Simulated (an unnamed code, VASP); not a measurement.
**RbBr: VASP beside the unnamed code**

Wanted: the spread between two codes on one cell, functional and k mesh.

Program: the unnamed code. Level of theory: plane waves, with VASP 6.6.1 beside it; single point at PBEsol. Results are calculated unless marked as measured.

The database entry behind the starting cell differs from later determinations by our own check (about 0.5 % short), so it need not match the best structure at ambient conditions.

## Step 1: Set-up

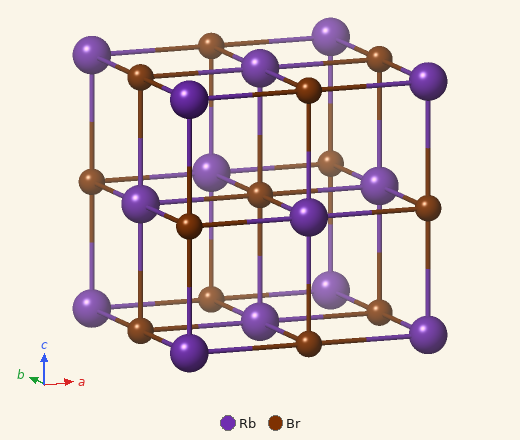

The starting structure, seen slightly off an axis (rubidium purple, bromine brown). This picture shows the conventional cell, with its axes. Some periodic images of atoms are drawn too.

Coordinates:

```xyz
2
Lattice="0.0000 3.4270 3.4270 3.4270 0.0000 3.4270 3.4270 3.4270 0.0000" Properties=species:S:1:pos:R:3 pbc="T T T"
Rb    0.0000    0.0000    0.0000
Br    3.4270    3.4270    3.4270
```

## Step 2: VASP: single point, PBEsol

A single point gives forces, pressure and levels at one fixed geometry, so differences don't come from the geometry; what else differs is listed under the comparison.

Lines of VASP's logs that name or quote its potential files are left out.

File INCAR:

```
SYSTEM = RbBr
PREC = Accurate
ENCUT = 400
EDIFF = 1E-05
NELM = 100
ISMEAR = 0
SIGMA = 0.05
LREAL = .FALSE.
ALGO = Normal
GGA = PS
NBANDS = 14
LORBIT = 11
LWAVE = .FALSE.
LCHARG = .FALSE.
KPAR = 4
```

File POSCAR:

```
RbBr
1.0
    0.0000000000      3.4270000000      3.4270000000
    3.4270000000      0.0000000000      3.4270000000
    3.4270000000      3.4270000000      0.0000000000
Rb Br
1 1
Direct
    0.0000000000      0.0000000000      0.0000000000
    0.5000000000      0.5000000000      0.5000000000
```

File KPOINTS:

```
Automatic mesh
0
Gamma
6 6 6
0 0 0
```

PAW data sets: Rb_sv and Br (PBE family, release 64).

On the command line:

```
$ mpirun -np 4 vasp_std
```

Numbers of over 12 decimals in the logs are rounded to 6 here.

Output:

```text
[banner, memory and clock lines left out]
running    4 mpi-ranks, on    1 nodes
 distrk:  each k-point on    1 cores,    4 groups
 distr:  one band on    1 cores,    1 groups

 POSCAR found type information on POSCAR RbBr
 POSCAR found :  2 types and       2 ions
|                                                                             |
|               ----> ADVICE to this user running VASP <----                  |
|                                                                             |
|     You enforced a specific xc type in the INCAR file but a different       |
|     [... a line on the potential file left out ...]
|     I HOPE YOU KNOW WHAT YOU ARE DOING!                                     |
|                                                                             |

 LDA part: xc-table for (Slater+PW92), standard interpolation
 POSCAR, INCAR and KPOINTS ok, starting setup
 FFT: planning ... GRIDC
 FFT: planning ... GRID_SOFT
 FFT: planning ... GRID
 WAVECAR not read
 entering main loop
       N       E                     dE             d eps       ncg     rms          rms(c)
DAV:   1     0.758969978537E+02    0.75897E+02   -0.56485E+03   448   0.785E+02
DAV:   2    -0.148275628920E+01   -0.77380E+02   -0.72937E+02   646   0.159E+02
DAV:   3    -0.644103629376E+01   -0.49583E+01   -0.49373E+01   580   0.422E+01
DAV:   4    -0.655883622242E+01   -0.11780E+00   -0.11778E+00   642   0.645E+00
DAV:   5    -0.655962727005E+01   -0.79105E-03   -0.79103E-03   598   0.537E-01    0.273E+00
DAV:   6    -0.636116189368E+01    0.19847E+00   -0.26842E-01   544   0.243E+00    0.180E+00
DAV:   7    -0.634450927133E+01    0.16653E-01   -0.11539E-01   568   0.169E+00    0.910E-01
DAV:   8    -0.635425998168E+01   -0.97507E-02   -0.12909E-02   510   0.670E-01    0.931E-02
DAV:   9    -0.635473917596E+01   -0.47919E-03   -0.73761E-04   588   0.136E-01    0.592E-02
DAV:  10    -0.635509994211E+01   -0.36077E-03   -0.43106E-04   478   0.117E-01    0.174E-02
DAV:  11    -0.635510703810E+01   -0.70960E-05   -0.31184E-05   580   0.305E-02
   1 F= -.63551070E+01 E0= -.63551070E+01  d E =-.415282E-13
```

Parts of OUTCAR (step 2):

```text
ion  position               nearest neighbor table
   1  0.000  0.000  0.000-   2 3.43   2 3.43   2 3.43   2 3.43   2 3.43   2 3.43
   2  0.500  0.500  0.500-   1 3.43   1 3.43   1 3.43   1 3.43   1 3.43   1 3.43

  LATTYP: Found a face centered cubic cell.
 ALAT       =     6.8540000000

 Subroutine GETGRP returns: Found 48 space group operations
 (whereof 48 operations were pure point group operations)

The static configuration has the point symmetry O_h .

 Found     16 irreducible k-points:

   k-points           NKPTS =     16   k-points in BZ     NKDIM =     16   number of bands    NBANDS=     14

   dimension x,y,z NGX =    32 NGY =   32 NGZ =   32
   dimension x,y,z NGXF=    64 NGYF=   64 NGZF=   64

   ENCUT  =  400.0 eV  29.40 Ry    5.42 a.u.   7.90  7.90  7.90*2*pi/ulx,y,z

   NELECT =      16.0000    total number of electrons

 k-points in reciprocal lattice and weights: Automatic mesh
   0.00000000  0.00000000  0.00000000       0.005
   0.16666667  0.00000000  0.00000000       0.037
   0.33333333  0.00000000  0.00000000       0.037
   0.50000000  0.00000000  0.00000000       0.019
   0.16666667  0.16666667  0.00000000       0.028
   0.33333333  0.16666667  0.00000000       0.111
   0.50000000  0.16666667  0.00000000       0.111
  -0.33333333  0.16666667  0.00000000       0.111
  -0.16666667  0.16666667  0.00000000       0.056
[...]
-0.33333333  0.33333333  0.16666667       0.111
  -0.33333333  0.50000000  0.16666667       0.056

 average (electrostatic) potential at core
       1 -38.3346       2 -64.7962

 E-fermi :  -1.6079

 k-point     1 :       0.0000    0.0000    0.0000
  band No.  band energies     occupation
    ...
      4     -10.2880      2.00000
      5     -10.2880      2.00000
      6      -1.8475      2.00000
      7      -1.8475      2.00000
      8      -1.8475      2.00000
      9       2.3636      0.00000
     10       5.3546      0.00000
     11       5.3546      0.00000
     12       5.3546      0.00000
     13       6.2460      0.00000
    ...

 k-point     2 :       0.1667    0.0000    0.0000
  band No.  band energies     occupation
    ...
      4     -10.2900      2.00000
      5     -10.2766      2.00000
      6      -2.1629      2.00000
      7      -1.9448      2.00000
      8      -1.9448      2.00000
      9       3.0127      0.00000
     10       5.2063      0.00000
     11       5.6852      0.00000
     12       5.6852      0.00000
     13       6.6558      0.00000
    ...

 k-point     3 :       0.3333    0.0000    0.0000
  band No.  band energies     occupation
    ...
      4     -10.2939      2.00000
      5     -10.2539      2.00000
      6      -2.6574      2.00000
      7      -2.1265      2.00000
      8      -2.1265      2.00000
      9       4.2628      0.00000
     10       5.3510      0.00000
     11       6.6060      0.00000
     12       6.6060      0.00000
     13       7.6763      0.00000
    ...

  Total       -0.0051330     -0.0051330     -0.0051330      0.0000000     -0.0000000      0.0000000
  in kB       -0.1021663     -0.1021663     -0.1021663      0.0000000     -0.0000000      0.0000000
  external PRESSURE =      -0.1021663 kB  Pullay stress =       0.0000000 kB

  energy-cutoff  :      400.00
  volume of cell :       80.50
      direct lattice vectors                 reciprocal lattice vectors
     0.000000000  3.427000000  3.427000000    -0.145900204  0.145900204  0.145900204
     3.427000000  0.000000000  3.427000000     0.145900204 -0.145900204  0.145900204
     3.427000000  3.427000000  0.000000000     0.145900204  0.145900204 -0.145900204

 POSITION                                       TOTAL-FORCE (eV/Angst)
 -----------------------------------------------------------------------------------
      0.00000      0.00000      0.00000        -0.000000     -0.000000     -0.000000
      3.42700      3.42700      3.42700         0.000000      0.000000      0.000000
 -----------------------------------------------------------------------------------
    total drift:                                0.000000     -0.000000     -0.000000

  FREE ENERGIE OF THE ION-ELECTRON SYSTEM (eV)
  ---------------------------------------------------
  free  energy   TOTEN  =        -6.3551070381 eV

  energy  without entropy=       -6.3551070381  energy(sigma->0) =       -6.35510704

 total charge
# of ion       s       p       d       tot
------------------------------------------
    1        1.938   5.354   0.024   7.316
    2        1.592   3.279   0.001   4.872
--------------------------------------------------
tot          3.530   8.633   0.025  12.188

[... 3 further parts left out ...]
```

The run ends at a pressure of -0.01 GPa.

## Step 3: unnamed code: single point, PBEsol

The unnamed code runs on its default PAW (the set named soft_2) files.

The same cell, functional, mesh and smearing now go to the unnamed code, which takes its cutoff from its data sets.

File input.yaml:

```yaml
crystal:
  lattice:
    - [0.0, 3.427, 3.427]
    - [3.427, 0.0, 3.427]
    - [3.427, 3.427, 0.0]
  atoms:
    - { symbol: Rb, position: [0.0, 0.0, 0.0] }
    - { symbol: Br, position: [0.5, 0.5, 0.5] }
hamiltonian:
  xc: pbesol
  pseudopotentials: { kind: paw }
kpoints:
  mp_grid: { grid: [6, 6, 6] }
scf:
  occupations: { method: gaussian, width: 0.05 }
  n_extra_bands: 4
output:
  forces: true
  stress: true
  eigenvalues: true
```

On the command line:

```
$ dft run input.yaml --threads 2 --pin off --max-ram 4608MiB --backend cpu --events-out ev --progress --plain --runs-dir out
```

Output:

```text
scf.n_extra_bands = 4 over 8 filled bands (N_el = 16.0): the run solves 12 bands
Engine: dft, x86_64-unknown-linux-gnu
Pseudopotentials: kind: paw
Pseudopotential: Rb, paw, valence charge 9, recommended cutoff 420 eV (normal), Rb.paw
Pseudopotential: Br, paw, valence charge 7, recommended cutoff 420 eV (normal), Br.paw
Functional definition: PBEsol
  exchange = pbesol_x
  correlation = pbesol_c
Crystal: 2 atoms, lattice volume = 80.496 Å³
Basis set: ecut = 420 eV, 1591 PW (Γ), exchange–correlation on 72×72×72 points (8 copies of the dense FFT grid, shifted against one another)
Bands: 12, of which v1, the nominal top of the filled ones, is band 8 counted from 1 (7 counted from 0)
Symmetry: 48 space group operations
Space group: Fm-3m (ITA 225), of the structure as read, at distance tolerance 4.3e-5 Å
k-points: 16 of 216
Non-local potential: Rb, projectors of the file, l = 0: 3, l = 1: 2, l = 2: 2
Non-local potential: Br, projectors of the file, l = 0: 2, l = 1: 2, l = 2: 2
PAW form: soft (Blöchl's): semilocal exchange-correlation on the pseudo side does not see the compensation charge
PAW frozen core: Rb, regenerated for the run's functional, and the local potential with it (the file was generated under x = pbe(κ = 0.804, μ = 0.219515), c = pbe(β = 0.066725))
PAW frozen core: Br, regenerated for the run's functional, and the local potential with it (the file was generated under x = pbe(κ = 0.804, μ = 0.219515), c = pbe(β = 0.066725))
PAW one-centre angular grid: Rb, 110 points (default); XC on 64 Gauss nodes
PAW one-centre angular grid: Br, 110 points (default); XC on 64 Gauss nodes
Initial density: superposition of atomic densities (neutral atoms: chi_scale 0, normalization atom), corrected by the library's trained network
Initial wavefunctions: pseudopotential atomic-orbital guess
Functional: x = pbesol(κ = 0.804, μ = 0.123457), c = pbesol(β = 0.046)
SCF iter   1: F=—  HF=-5956.950253 eV  |F-HF|=—  |Δ(HF+E_count)|=         —  Δρ=1.43e-3  dr2=2.51e-3  ethr=1.77e-3  ⟨swp⟩=8.1  Hψ=1366  notcnv=0
preconditioner: auto → none  [insulator: Δε(μ)=4.187 eV  Ē_g=13.226 eV  σ=0.050 eV  W_gap=1.00  n_scr=14 (ndim 8)  ℏωp=15.5 eV  f_vac=0.082  D(μ)=0.00/eV (n_scr^D=0)  ε∞_Penn≈2.4]
SCF iter   2: F=—  HF=-5956.949976 eV  |F-HF|=—  |Δ(HF+E_count)|=   2.78e-4  Δρ=6.19e-4  dr2=1.74e-4  ethr=1.57e-5  ⟨swp⟩=2.4  Hψ=424  notcnv=0
SCF iter   3: F=—  HF=-5956.950026 eV  |F-HF|=—  |Δ(HF+E_count)|=   5.01e-5  Δρ=2.38e-4  dr2=3.01e-5  ethr=1.09e-6  ⟨swp⟩=2.1  Hψ=254  notcnv=0
SCF iter   4: F=—  HF=-5956.950043 eV  |F-HF|=—  |Δ(HF+E_count)|=   1.72e-5  Δρ=1.39e-5  dr2=9.48e-8  ethr=1.88e-7  ⟨swp⟩=2.6  Hψ=290  notcnv=0
iter 5 did not close the SCF: its close was put off for the readings that it lacked (scf_convergence_deferred on its scf_iter line)
SCF iter   5: F=-5956.950043 eV  HF=-5956.950043 eV  |F-HF|=1.08e-8  |Δ(HF+E_count)|=   1.38e-7  Δρ=4.20e-6  dr2=4.68e-9  ethr=5.93e-10  ⟨swp⟩=2.2  Hψ=324  notcnv=0
SCF iter   6: F=-5956.950043 eV  HF=-5956.950043 eV  |F-HF|=1.73e-11  |Δ(HF+E_count)|=   1.26e-8  Δρ=4.59e-7  dr2=5.47e-11  ethr=2.93e-11  ⟨swp⟩=2.9  Hψ=843  notcnv=0
SCF 1 converged in 6 iterations: F = -5956.950043 eV  dr2 = 5.47e-11
  greatest PAW one-centre occupation: 0.973 electrons in one spin orbital (limit 2), on the Rb atom at site 0 (counted from 0), in its partial waves of l = 0
SCF converged after 6 iterations
Free energy (F): -5956.950043 eV
Harris-Foulkes:  -5956.950043 eV  (|F-HF|=1.73e-11)
Internal energy: -5956.950043 eV  (E = F + TS)
E sigma→0 (E₀):  -5956.950043 eV
Fermi energy:    3.230451 eV
--- Per-component energies (eV) ---
  E_band       = -108.374045
  E_kinetic    = 327.090226
  E_local      = -801.065644  (includes V_loc(G=0)·N_el)
  E_nonlocal   = 245.156993
  E_hartree    = 205.685288
  E_xc         = -391.678330
  E_vxc        = -241.227868  (∫ρ·V_xc dr)
  E_paw        = -4772.015067  (= ΣΔE_a)
  E_vpaw       = -49.698359  (= ΣTr[D̂ρ^β])
  E_aug_tail   = -0.000001  (compensation charges beyond the density's cutoff)
  E_ewald      = -770.339449
  E_core_change = 0.215941  (= ΣΔE_core)
  E_smearing   = -0.000000  (= −TS)
  E_closure    = -0.000000  (closes the sum)
  Σ components = -5956.950043   (vs F -5956.950043, Δ=0.00e0)
--- Forces (eV/Å), atoms counted from 1 ---
  atom   1  Rb    -0.00000000    -0.00000000     0.00000000
  atom   2  Br     0.00000000    -0.00000000     0.00000000
  max |Σ_I F_I| component: 2.79e-30 eV/Å
--- Stress (GPa, compression-positive) ---
       -0.057281       0.000000      -0.000000
        0.000000      -0.057281       0.000000
       -0.000000       0.000000      -0.057281
  P = ⅓ Tr σ = -0.0573 GPa (-0.573 kbar)
--- Band table (eV; the first three rows and the last of 16) ---
  k-point 0: bands = [... 4 lower, -7.3142, 1.1230, 1.1230, 1.1230, 5.3372, 8.3301, 8.3301, 8.3301]
  k-point 1: bands = [... 4 lower, -7.3028, 0.8086, 1.0263, 1.0263, 5.9864, 8.1805, 8.6596, 8.6596]
  k-point 2: bands = [... 4 lower, -7.2803, 0.3156, 0.8458, 0.8458, 7.2374, 8.3246, 9.5778, 9.5778]
  k-point 15: bands = [... 4 lower, -7.3196, 0.6972, 0.7014, 0.8543, 7.3281, 8.8887, 8.9948, 9.9882]
```

The job ended after 1.8 s (2 threads of AMD EPYC 7B13 (Zen 3), shared host; peak memory 0.38 GiB; 1.1 s of CPU time).

The run ends at a pressure of -0.06 GPa.

## Step 4: Differences

Known differences besides the PAW data sets themselves: the cutoff is 420 eV in the unnamed code and 400 eV in VASP; the unnamed code makes its cores anew for this functional, VASP keeps those of its PBE data sets; VASP leaves aspherical gradient terms in its spheres out (LASPH is not set), the unnamed code keeps them. Total energies have different zeros and are not compared.

Both answers:

```tsv
quantity	unnamed code	VASP	difference
pressure (GPa)	-0.06	-0.01	-0.05
gap on the k mesh (eV)	4.214	4.211	+0.003
```

## Step 5: Outcome

| Item | Value |
| --- | --- |
| difference in gap on the k mesh (single point, PBEsol) | 0.0031 eV |

In words: The difference in gap on the k mesh is 0.0031 eV (single point, PBEsol), within the 0.08 eV picked in this series as the mark of a large difference. How closely two codes agree says nothing of how well the functional describes the real material.

[Lines on the potential files, build, host, timing and source positions are cut from VASP's logs without a mark.]

[Logs are printed without paths, hosts, clocks, repeated set-up lines and the standing remarks that a program may print on its own settings, such as how far it seeks lower states.]

[Hosts, paths, dates, database ids (printed as entryN), source tags and the programs' standing remarks are cut or masked in the printed files.]
